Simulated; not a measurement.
# MoHO (doublet): PBE, BLYP, r2SCAN, B97M-V, PBE0, B3LYP, wB97M-V over vertical spin and charge gaps, def2-QZVPP

How well do these functionals follow the top wave-function level for MoHO (doublet) over vertical spin and charge gaps?

Method: def2-QZVPP, all electrons in the functionals; program: unnamed code, Gaussian basis.

To be run: PBE, BLYP, r2SCAN, B97M-V, PBE0, B3LYP, wB97M-V, at charge 0, doublet; charge 0, quartet; charge 1, singlet; charge 1, triplet.

2 further runs of the same task are left out: 2 set aside as unsound or not needed. Runs told in other sessions of the task aren't counted.

## Step 1: The geometry

The geometry is a PBE0/def2-TZVP stationary point (not a proven minimum). No spin-orbit coupling is included. Elements past krypton take def2 core potentials.

3 atoms, charge 0, spin multiplicity 2.

Atoms are counted from 1 here; the program's logs count them from 0.

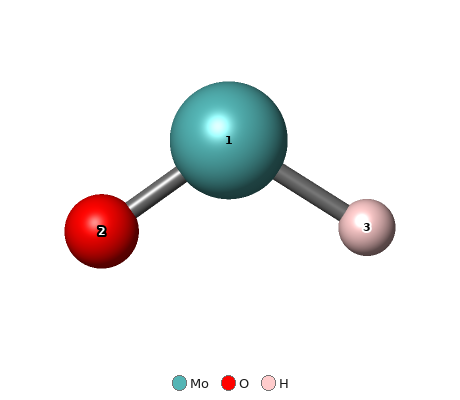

The structure; molybdenum teal, oxygen red, hydrogen pink; atoms are numbered from 1 in the order of the file.

No dispersion term is added; B97M-V, wB97M-V hold VV10 nonlocal correlation. B3LYP takes the VWN-RPA correlation.

The geometry shown and the zero of energy belong to the point charge 0, doublet. The yardstick, UCCSD(T), and other wave-function levels (R restricted, U unrestricted, valence and pair active spaces) come from earlier runs.

## Step 2: PBE, charge 0, doublet

The input, in.yaml:

```yaml
crystal:
  periodic: [false, false, false]
  atoms:
    - {symbol: Mo, position_ang: [0.000000, -0.033589, 0.225249]}
    - {symbol: O, position_ang: [0.000000, 0.106921, -1.414198]}
    - {symbol: H, position_ang: [0.000000, 1.499931, 1.007894]}
basis:
  gaussian: {orbitals: "def2-QZVPP.json"}
magnetization: {spin_polarized: true, initial_magnetization: 1}
hamiltonian: {xc: {name: PBE}}
output: {orbitals: {seedname: orbitals}}
```

Launch:

```console
dft run in.yaml --threads 2 --pin off --events-out ev --progress --plain --max-ram 24576MiB --backend cuda --devices 0, --max-vram 18GiB
```

The program printed, shortened:

```text
Functional definition: PBE
  name "PBE"
  cite "Perdew, Burke & Ernzerhof, Phys. Rev. Lett. 77, 3865 (1996) doi:10.1103/PhysRevLett.77.3865"
  parent pbe
[...]
628 factors; their error is unknown
[...]
mean field -3917.56916051 eV, -143.9680112250 hartree, gradient 9.7e-6 eV, S^2 1.442849; 6 other end points of the search recorded, 0 dependent functions left out
reference -3917.56920994 eV, -143.9680130417 hartree; 12, 11 occupied and 156, 157 virtual orbitals, 628 factors
Total energy: -3917.56920994 eV, -143.9680130417 hartree
```

It took 35 s on 1 × H100 (card shared with other runs) with 2 threads of AMD EPYC 7R13, shared host; peak host memory 0.82 GiB.

From the report: ⟨S²⟩ of the determinant 1.443 (pure doublet: 0.75). The determinant of PBE (⟨S²⟩ 1.44) is far from a pure spin state, so its energy mixes those of several spin states; that is harmless only where they are near-degenerate.

## Step 3: PBE, charge 0, quartet

Changes to in.yaml since step 2:

```diff
@@ -8,3 +8,3 @@
   gaussian: {orbitals: "def2-QZVPP.json"}
-magnetization: {spin_polarized: true, initial_magnetization: 1}
+magnetization: {spin_polarized: true, initial_magnetization: 3}
 hamiltonian: {xc: {name: PBE}}
```

Same command.

The program printed, shortened:

```text
Functional definition: PBE
  name "PBE"
  cite "Perdew, Burke & Ernzerhof, Phys. Rev. Lett. 77, 3865 (1996) doi:10.1103/PhysRevLett.77.3865"
  parent pbe
[...]
628 factors; their error is unknown
[...]
mean field -3917.90682417 eV, -143.9804201356 hartree, gradient 1.3e-5 eV, S^2 3.769553; 5 other end points of the search recorded, 0 dependent functions left out
reference -3917.90687909 eV, -143.9804221539 hartree; 13, 10 occupied and 155, 158 virtual orbitals, 628 factors
Total energy: -3917.90687909 eV, -143.9804221539 hartree
```

Run time: 17 s. Hardware: 1 × H100 (card shared with other runs) with 2 threads of AMD EPYC 7R13, shared host; peak host memory 0.8 GiB.

From the report: ⟨S²⟩ of the determinant 3.770 (pure quartet: 3.75).

From charge 0, doublet: -32.6 kJ/mol.

## Step 4: PBE, charge 1, singlet

Changes to in.yaml since step 3:

```diff
@@ -8,3 +8,4 @@
   gaussian: {orbitals: "def2-QZVPP.json"}
-magnetization: {spin_polarized: true, initial_magnetization: 3}
+total_charge: 1
+magnetization: {spin_polarized: true, initial_magnetization: 0}
 hamiltonian: {xc: {name: PBE}}
```

Launched as before.

The program printed, shortened:

```text
Functional definition: PBE
  name "PBE"
  cite "Perdew, Burke & Ernzerhof, Phys. Rev. Lett. 77, 3865 (1996) doi:10.1103/PhysRevLett.77.3865"
  parent pbe
[...]
628 factors; their error is unknown
[...]
mean field -3909.74715333 eV, -143.6805577630 hartree, gradient 6.3e-6 eV, S^2 0.933588; 13 other end points of the search recorded, 0 dependent functions left out
reference -3909.74719244 eV, -143.6805592005 hartree; 11, 11 occupied and 157, 157 virtual orbitals, 628 factors
Total energy: -3909.74719244 eV, -143.6805592005 hartree
```

It took 17 s on 1 × H100 (card shared with other runs) with 2 threads of AMD EPYC 7R13, shared host; peak host memory 0.82 GiB.

From the report: ⟨S²⟩ of the determinant 0.934 (pure singlet: 0.00). The determinant of PBE (⟨S²⟩ 0.93) is far from a pure spin state, so its energy mixes those of several spin states; that is harmless only where they are near-degenerate.

From charge 0, doublet: +754.7 kJ/mol.

## Step 5: PBE, charge 1, triplet

Changes to in.yaml since step 4:

```diff
@@ -9,3 +9,3 @@
 total_charge: 1
-magnetization: {spin_polarized: true, initial_magnetization: 0}
+magnetization: {spin_polarized: true, initial_magnetization: 2}
 hamiltonian: {xc: {name: PBE}}
```

Launched as before.

The program printed, shortened:

```text
Functional definition: PBE
  name "PBE"
  cite "Perdew, Burke & Ernzerhof, Phys. Rev. Lett. 77, 3865 (1996) doi:10.1103/PhysRevLett.77.3865"
  parent pbe
[...]
628 factors; their error is unknown
[...]
mean field -3910.03121365 eV, -143.6909967872 hartree, gradient 8.4e-5 eV, S^2 2.026795; 7 other end points of the search recorded, 0 dependent functions left out
reference -3910.03125541 eV, -143.6909983221 hartree; 12, 10 occupied and 156, 158 virtual orbitals, 628 factors
Total energy: -3910.03125541 eV, -143.6909983221 hartree
```

It took 22 s on 1 × H100 (card shared with other runs) with 2 threads of AMD EPYC 7R13, shared host; peak host memory 0.79 GiB.

From the report: ⟨S²⟩ of the determinant 2.027 (pure triplet: 2.00).

From charge 0, doublet: +727.3 kJ/mol.

## Step 6: BLYP, charge 0, doublet

Changes to in.yaml since step 5:

```diff
@@ -8,5 +8,3 @@
   gaussian: {orbitals: "def2-QZVPP.json"}
-total_charge: 1
-magnetization: {spin_polarized: true, initial_magnetization: 2}
-hamiltonian: {xc: {name: PBE}}
-output: {orbitals: {seedname: orbitals}}
+magnetization: {spin_polarized: true, initial_magnetization: 1}
+hamiltonian: {xc: {name: BLYP}}
```

Launched as before.

The program printed, shortened:

```text
Functional definition: BLYP
  name "BLYP"
  cite "Becke, Phys. Rev. A 38, 3098 (1988) doi:10.1103/PhysRevA.38.3098"
  cite "Lee, Yang & Parr, Phys. Rev. B 37, 785 (1988) doi:10.1103/PhysRevB.37.785"
[...]
628 factors; their error is unknown
[...]
mean field -3918.31609344 eV, -143.9954605037 hartree, gradient 3.8e-6 eV, S^2 1.400303; 9 other end points of the search recorded, 0 dependent functions left out
reference -3918.31638347 eV, -143.9954711621 hartree; 12, 11 occupied and 156, 157 virtual orbitals, 628 factors
Total energy: -3918.31638347 eV, -143.9954711621 hartree
```

It took 29 s on 1 × H100 (card shared with other runs) with 2 threads of AMD EPYC 7R13, shared host; peak host memory 0.82 GiB.

From the report: ⟨S²⟩ of the determinant 1.400 (pure doublet: 0.75). The determinant of BLYP (⟨S²⟩ 1.40) is far from a pure spin state, so its energy mixes those of several spin states; that is harmless only where they are near-degenerate.

## Step 7: BLYP, charge 0, quartet

Changes to in.yaml since step 6:

```diff
@@ -8,3 +8,3 @@
   gaussian: {orbitals: "def2-QZVPP.json"}
-magnetization: {spin_polarized: true, initial_magnetization: 1}
+magnetization: {spin_polarized: true, initial_magnetization: 3}
 hamiltonian: {xc: {name: BLYP}}
```

The command is unchanged.

The program printed, shortened:

```text
Functional definition: BLYP
  name "BLYP"
  cite "Becke, Phys. Rev. A 38, 3098 (1988) doi:10.1103/PhysRevA.38.3098"
  cite "Lee, Yang & Parr, Phys. Rev. B 37, 785 (1988) doi:10.1103/PhysRevB.37.785"
[...]
628 factors; their error is unknown
[...]
mean field -3918.52447902 eV, -144.0031185326 hartree, gradient 5.4e-6 eV, S^2 3.763075; 6 other end points of the search recorded, 0 dependent functions left out
reference -3918.52477578 eV, -144.0031294383 hartree; 13, 10 occupied and 155, 158 virtual orbitals, 628 factors
Total energy: -3918.52477578 eV, -144.0031294383 hartree
```

It took 18 s on 1 × H100 (card shared with other runs) with 2 threads of AMD EPYC 7R13, shared host; peak host memory 0.79 GiB.

From the report: ⟨S²⟩ of the determinant 3.763 (pure quartet: 3.75).

From charge 0, doublet: -20.1 kJ/mol.

## Step 8: BLYP, charge 1, singlet

Changes to in.yaml since step 7:

```diff
@@ -8,3 +8,4 @@
   gaussian: {orbitals: "def2-QZVPP.json"}
-magnetization: {spin_polarized: true, initial_magnetization: 3}
+total_charge: 1
+magnetization: {spin_polarized: true, initial_magnetization: 0}
 hamiltonian: {xc: {name: BLYP}}
```

Same command.

The program printed, shortened:

```text
Functional definition: BLYP
  name "BLYP"
  cite "Becke, Phys. Rev. A 38, 3098 (1988) doi:10.1103/PhysRevA.38.3098"
  cite "Lee, Yang & Parr, Phys. Rev. B 37, 785 (1988) doi:10.1103/PhysRevB.37.785"
[...]
628 factors; their error is unknown
[...]
mean field -3910.56548000 eV, -143.7106307137 hartree, gradient 8.6e-6 eV, S^2 0.931042; 13 other end points of the search recorded, 0 dependent functions left out
reference -3910.56575131 eV, -143.7106406841 hartree; 11, 11 occupied and 157, 157 virtual orbitals, 628 factors
Total energy: -3910.56575131 eV, -143.7106406841 hartree
```

It took 19 s on 1 × H100 (card shared with other runs) with 2 threads of AMD EPYC 7R13, shared host; peak host memory 0.82 GiB.

From the report: ⟨S²⟩ of the determinant 0.931 (pure singlet: 0.00). The determinant of BLYP (⟨S²⟩ 0.93) is far from a pure spin state, so its energy mixes those of several spin states; that is harmless only where they are near-degenerate.

From charge 0, doublet: +747.8 kJ/mol.

## Step 9: BLYP, charge 1, triplet

Changes to in.yaml since step 8:

```diff
@@ -9,3 +9,3 @@
 total_charge: 1
-magnetization: {spin_polarized: true, initial_magnetization: 0}
+magnetization: {spin_polarized: true, initial_magnetization: 2}
 hamiltonian: {xc: {name: BLYP}}
```

Same command.

The program printed, shortened:

```text
Functional definition: BLYP
  name "BLYP"
  cite "Becke, Phys. Rev. A 38, 3098 (1988) doi:10.1103/PhysRevA.38.3098"
  cite "Lee, Yang & Parr, Phys. Rev. B 37, 785 (1988) doi:10.1103/PhysRevB.37.785"
[...]
628 factors; their error is unknown
[...]
mean field -3910.77276898 eV, -143.7182484431 hartree, gradient 4.7e-5 eV, S^2 2.018994; 7 other end points of the search recorded, 0 dependent functions left out
reference -3910.77304325 eV, -143.7182585224 hartree; 12, 10 occupied and 156, 158 virtual orbitals, 628 factors
Total energy: -3910.77304325 eV, -143.7182585224 hartree
```

Run time: 38 s. Hardware: 1 × H100 (card shared with other runs) with 2 threads of AMD EPYC 7R13, shared host; peak host memory 0.8 GiB.

From the report: ⟨S²⟩ of the determinant 2.019 (pure triplet: 2.00).

From charge 0, doublet: +727.8 kJ/mol.

## Step 10: r2SCAN, charge 0, doublet

Changes to in.yaml since step 9:

```diff
@@ -8,4 +8,3 @@
   gaussian: {orbitals: "def2-QZVPP.json"}
-total_charge: 1
-magnetization: {spin_polarized: true, initial_magnetization: 2}
-hamiltonian: {xc: {name: BLYP}}
+magnetization: {spin_polarized: true, initial_magnetization: 1}
+hamiltonian: {xc: {name: r2SCAN}}
```

The command is unchanged.

The program printed, shortened:

```text
Functional definition: r2SCAN
  name "r2SCAN"
  cite "Furness, Kaplan, Ning, Perdew & Sun, J. Phys. Chem. Lett. 11, 8208 (2020) doi:10.1021/acs.jpclett.0c02405"
  cite "Furness, Kaplan, Ning, Perdew & Sun, J. Phys. Chem. Lett. 11, 9248 (2020) doi:10.1021/acs.jpclett.0c03077"
  parent r2scan
[...]
628 factors; their error is unknown
[...]
mean field -3918.78704612 eV, -144.0127676958 hartree, gradient 8.7e-6 eV, S^2 1.558678; 4 other end points of the search recorded, 0 dependent functions left out
reference -3918.78706634 eV, -144.0127684388 hartree; 12, 11 occupied and 156, 157 virtual orbitals, 628 factors
Total energy: -3918.78706634 eV, -144.0127684388 hartree
```

Run time: 39 s. Hardware: 1 × H100 (card shared with other runs) with 2 threads of AMD EPYC 7R13, shared host; peak host memory 0.87 GiB.

From the report: ⟨S²⟩ of the determinant 1.559 (pure doublet: 0.75). The determinant of r2SCAN (⟨S²⟩ 1.56) is far from a pure spin state, so its energy mixes those of several spin states; that is harmless only where they are near-degenerate.

## Step 11: r2SCAN, charge 0, quartet

Changes to in.yaml since step 10:

```diff
@@ -8,3 +8,3 @@
   gaussian: {orbitals: "def2-QZVPP.json"}
-magnetization: {spin_polarized: true, initial_magnetization: 1}
+magnetization: {spin_polarized: true, initial_magnetization: 3}
 hamiltonian: {xc: {name: r2SCAN}}
```

Launched as before.

The program printed, shortened:

```text
Functional definition: r2SCAN
  name "r2SCAN"
  cite "Furness, Kaplan, Ning, Perdew & Sun, J. Phys. Chem. Lett. 11, 8208 (2020) doi:10.1021/acs.jpclett.0c02405"
  cite "Furness, Kaplan, Ning, Perdew & Sun, J. Phys. Chem. Lett. 11, 9248 (2020) doi:10.1021/acs.jpclett.0c03077"
  parent r2scan
[...]
628 factors; their error is unknown
[...]
mean field -3919.25890357 eV, -144.0301081370 hartree, gradient 1.6e-5 eV, S^2 3.782924; 4 other end points of the search recorded, 0 dependent functions left out
reference -3919.25892429 eV, -144.0301088984 hartree; 13, 10 occupied and 155, 158 virtual orbitals, 628 factors
Total energy: -3919.25892429 eV, -144.0301088984 hartree
```

Run time: 16 s. Hardware: 1 × H100 (card shared with other runs) with 2 threads of AMD EPYC 7R13, shared host; peak host memory 0.82 GiB.

From the report: ⟨S²⟩ of the determinant 3.783 (pure quartet: 3.75).

From charge 0, doublet: -45.5 kJ/mol.

## Step 12: r2SCAN, charge 1, singlet

Changes to in.yaml since step 11:

```diff
@@ -8,3 +8,4 @@
   gaussian: {orbitals: "def2-QZVPP.json"}
-magnetization: {spin_polarized: true, initial_magnetization: 3}
+total_charge: 1
+magnetization: {spin_polarized: true, initial_magnetization: 0}
 hamiltonian: {xc: {name: r2SCAN}}
```

Launched as before.

The program printed, shortened:

```text
Functional definition: r2SCAN
  name "r2SCAN"
  cite "Furness, Kaplan, Ning, Perdew & Sun, J. Phys. Chem. Lett. 11, 8208 (2020) doi:10.1021/acs.jpclett.0c02405"
  cite "Furness, Kaplan, Ning, Perdew & Sun, J. Phys. Chem. Lett. 11, 9248 (2020) doi:10.1021/acs.jpclett.0c03077"
  parent r2scan
[...]
628 factors; their error is unknown
[...]
mean field -3910.95442543 eV, -143.7249241944 hartree, gradient 6.4e-6 eV, S^2 0.964003; 11 other end points of the search recorded, 0 dependent functions left out
reference -3910.95444017 eV, -143.7249247363 hartree; 11, 11 occupied and 157, 157 virtual orbitals, 628 factors
Total energy: -3910.95444017 eV, -143.7249247363 hartree
```

Wall time 27 s (1 × H100 (card shared with other runs) with 2 threads of AMD EPYC 7R13, shared host); peak host memory 0.86 GiB.

From the report: ⟨S²⟩ of the determinant 0.964 (pure singlet: 0.00). The determinant of r2SCAN (⟨S²⟩ 0.96) is far from a pure spin state, so its energy mixes those of several spin states; that is harmless only where they are near-degenerate.

From charge 0, doublet: +755.7 kJ/mol.

(Part 1 of 3 ends here.)
